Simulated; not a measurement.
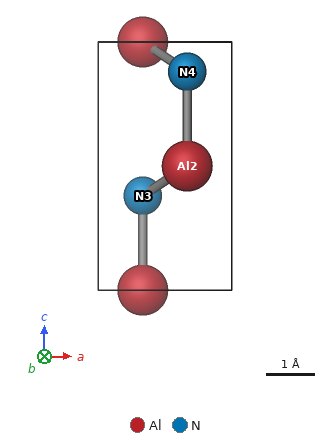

*The structure (ball-and-stick view of the cell of the calculation, along the b axis; atoms are numbered from 1 in the order of the input). An atom can appear more than once, as a periodic image.*

Near neighbours in the periodic cell (some may lie outside the picture): Al has 4 N at 1.96 to 1.98 Å; N has 4 Al at 1.96 to 1.98 Å.

Run report: AlN, single-point calculation

- system: AlN (P6₃mc, 4 atoms in the cell)
- method: DFT, PBE, plane waves, PAW, no spin polarisation

The structure derives from an entry of the Crystallography Open Database. Some settings of this run were made unusual or wrong on purpose. Figures and captions count atoms from 1; the log counts them from 0 in places.

The input
```yaml
crystal:
  lattice:
    - [3.2259877705, 0.0, 0.0]
    - [-1.6129938852, 2.7937873616, 0.0]
    - [0.0, 0.0, 5.1970209699]
  atoms:
    - { symbol: Al, position: [0.3333333333, 0.6666666667, -0.0002018324] }
    - { symbol: Al, position: [0.6666666667, 0.3333333333, 0.4997981676] }
    - { symbol: "N", position: [0.3333333333, 0.6666666667, 0.3802018324] }
    - { symbol: "N", position: [0.6666666667, 0.3333333333, 0.8802018324] }
basis:
  ecutwfc: "80 eV"
kpoints:
  mp_grid: { grid: [12, 12, 6] }
hamiltonian:
  xc: pbe
scf:
  occupations: { method: gaussian, width: 0.02 }
  max_iter: 75
output:
  forces: true
  eigenvalues: true
  stress: true
```

Run as:
```bash
dft run input.yaml --threads 1 --pin off --max-ram 2560MiB --backend cpu --events-out ev --progress --plain --runs-dir out
```

What the program printed
```
Warning: basis.ecutwfc = 80 eV is below the records' recommended 420 eV, and the density's cutoff is lower with it unless basis.ecutrho_ratio is high enough to keep the records' density cutoff: compare with a run at a higher cutoff
Engine: dft, aarch64-unknown-linux-gnu
Pseudopotentials: kind: paw
Pseudopotential: Al, paw, valence charge 3, recommended cutoff 420 eV (normal), Al.paw
Pseudopotential: N, paw, valence charge 5, recommended cutoff 420 eV (normal), N.paw
Functional definition: PBE
  parameter kappa = 0.804
  parameter beta = 0.06672455060314922
  exchange = pbe_x(kappa = kappa, mu = beta*pi^2/3)
  correlation = pbe_c(beta = beta)
Crystal: 4 atoms, lattice volume = 46.839 Å³
Basis set: ecut = 80 eV, 73 PW (Γ), exchange–correlation on 20×20×32 points (8 copies of the dense FFT grid, shifted against one another)
Bands: 12, of which v1, the nominal top of the filled ones, is band 8 counted from 1 (7 counted from 0)
Symmetry: 12 space group operations
Space group: P63mc (ITA 186), of the structure as read, at distance tolerance 3.6e-5 Å
k-points: 76 of 864 (time reversal used)
Non-local potential: Al, projectors of the file, l = 0: 2, l = 1: 2, l = 2: 1
Non-local potential: N, projectors of the file, l = 0: 2, l = 1: 2, l = 2: 1
PAW form: soft (Blöchl's): semilocal exchange-correlation on the pseudo side does not see the compensation charge
PAW one-centre angular grid: Al, 110 points (default); XC on 64 Gauss nodes
PAW one-centre angular grid: N, 110 points (default); XC on 64 Gauss nodes
Initial density: superposition of atomic densities (neutral atoms: chi_scale 0, normalization atom), corrected by the library's trained network
Initial wavefunctions: pseudopotential atomic-orbital guess
Functional: x = pbe(κ = 0.804, μ = 0.2195149727645171), c = pbe(β = 0.06672455060314922)
SCF iter   1: F=—  HF=-1807.258204 eV  |F-HF|=—  |Δ(HF+E_count)|=         —  Δρ=2.90e-1  dr2=3.32e1  ethr=1.77e-3  ⟨swp⟩=6.2  Hψ=5782  notcnv=0
preconditioner: auto → none  [insulator: Δε(μ)=0.103 eV  Ē_g=11.792 eV  σ=0.020 eV  W_gap=0.67  n_scr=8 (ndim 8)  ℏωp=21.7 eV  f_vac=0.000  D(μ)=0.36/eV (n_scr^D=0)  ε∞_Penn≈4.4]
SCF iter   2: F=—  HF=-1791.209405 eV  |F-HF|=—  |Δ(HF+E_count)|=    1.60e1  Δρ=1.02e-1  dr2=2.17e0  ethr=1.77e-3  ⟨swp⟩=3.1  Hψ=3315  notcnv=0  defer=2
SCF iter   3: F=—  HF=-1790.391169 eV  |F-HF|=—  |Δ(HF+E_count)|=   8.18e-1  Δρ=3.23e-2  dr2=2.10e-1  ethr=1.77e-3  ⟨swp⟩=2.0  Hψ=2305  notcnv=0
SCF iter   4: F=—  HF=-1790.345521 eV  |F-HF|=—  |Δ(HF+E_count)|=   4.56e-2  Δρ=1.17e-3  dr2=8.40e-4  ethr=1.32e-3  ⟨swp⟩=1.9  Hψ=1177  notcnv=0
SCF iter   5: F=—  HF=-1790.345197 eV  |F-HF|=—  |Δ(HF+E_count)|=   3.24e-4  Δρ=5.17e-5  dr2=1.03e-6  ethr=5.25e-6  ⟨swp⟩=2.1  Hψ=1545  notcnv=0
SCF iter   6: F=—  HF=-1790.381110 eV  |F-HF|=—  |Δ(HF+E_count)|=   3.59e-2  Δρ=1.06e-4  dr2=5.10e-6  ethr=6.25e-10  ⟨swp⟩=7.3  Hψ=5416  notcnv=0
SCF iter   7: F=—  HF=-1790.381108 eV  |F-HF|=—  |Δ(HF+E_count)|=   1.50e-6  Δρ=5.37e-5  dr2=1.25e-6  ethr=6.46e-9  ⟨swp⟩=2.1  Hψ=1371  notcnv=0
SCF iter   8: F=-1790.381108 eV  HF=-1790.381108 eV  |F-HF|=2.18e-9  |Δ(HF+E_count)|=   3.48e-7  Δρ=3.76e-6  dr2=5.95e-9  ethr=6.25e-10  ⟨swp⟩=2.8  Hψ=3346  notcnv=0
SCF 1 converged in 8 iterations: F = -1790.381108 eV  dr2 = 5.95e-9
  greatest PAW one-centre occupation: 0.901 electrons in one spin orbital (limit 2), on the N atom at site 3 (counted from 0), in its partial waves of l = 0
SCF converged after 8 iterations
Free energy (F): -1790.381108 eV
Harris-Foulkes:  -1790.381108 eV  (|F-HF|=2.18e-9)
Internal energy: -1790.381082 eV  (E = F + TS)
E sigma→0 (E₀):  -1790.381095 eV
Entropy (-TS):   -0.000026 eV (-0.007 meV/atom)
Fermi energy:    8.981465 eV
--- Per-component energies (eV) ---
  E_band       = 9.994559
  E_kinetic    = 281.139865
  E_local      = -300.935453  (includes V_loc(G=0)·N_el)
  E_nonlocal   = 76.600415
  E_hartree    = 96.478588
  E_xc         = -205.639792
  E_vxc        = -218.619624  (∫ρ·V_xc dr)
  E_paw        = -1168.390626  (= ΣΔE_a)
  E_vpaw       = -21.191346  (= ΣTr[D̂ρ^β])
  E_aug_tail   = 0.043928  (compensation charges beyond the density's cutoff)
  E_ewald      = -569.678007
  E_smearing   = -0.000026  (= −TS)
  E_closure    = -0.000000  (closes the sum)
  Σ components = -1790.381108   (vs F -1790.381108, Δ=0.00e0)
--- Forces (eV/Å), atoms counted from 1 ---
  atom   1  Al    -0.00000000    -0.00000000     0.13467218
  atom   2  Al     0.00000000     0.00000000     0.13467218
  atom   3  N     -0.00000000    -0.00000000    -0.14151820
  atom   4  N      0.00000000     0.00000000    -0.14151820
  max |Σ_I F_I| component: 1.37e-2 eV/Å
--- Stress (GPa, compression-positive) ---
       16.053153       0.000000      -0.000000
        0.000000      16.053153      -0.000000
        0.000000       0.000000      14.729926
  P = ⅓ Tr σ = 15.6121 GPa (156.121 kbar)
--- Band table (eV; the first three rows and the last of 76) ---
  k-point 0: bands = ["-12.7910", "-12.4051", "1.5169", "6.8479", "6.8479", "8.1353", "8.8372", "8.9815", "8.9815", "11.8967", "17.9356", "17.9356"]
  k-point 1: bands = ["-12.9853", "-12.4631", "1.7108", "6.1749", "6.8816", "6.8816", "8.1446", "8.1446", "9.9747", "12.0168", "17.8933", "17.8933"]
  k-point 2: bands = ["-12.9904", "-12.6000", "2.5145", "4.5001", "6.8678", "6.8678", "7.3997", "7.3997", "12.0802", "12.2824", "17.9834", "17.9834"]
  k-point 75: bands = ["-12.1650", "-12.1650", "2.4290", "2.4290", "4.1649", "4.1649", "6.3028", "6.3028", "13.8903", "13.8903", "15.4349", "15.4349"]
```

Outcome

```tsv
quantity	value
outcome	converged
space group (tolerance 0.01 Å)	P6₃mc (186)
electrons treated	16
free energy	−1790.3811 eV
Fermi energy	8.981 eV
gap on the k-point mesh	none (metallic)
pressure	15.61 GPa
largest force (length of the vector)	0.142 eV/Å
hardware	1 thread of Arm Neoverse V1, 24 GiB of memory available, shared host
wall time	1.1 s
peak memory	0.23 GiB
```

Diagnosis

The input was spoiled on purpose: a cutoff far too low (`basis.ecutwfc`). The plane-wave basis is far from complete, so energies, forces and above all the stress are wrong. The program still converged, but the numbers can't be taken as results for the intended system. The program warns: the cutoff is below the recommended one.
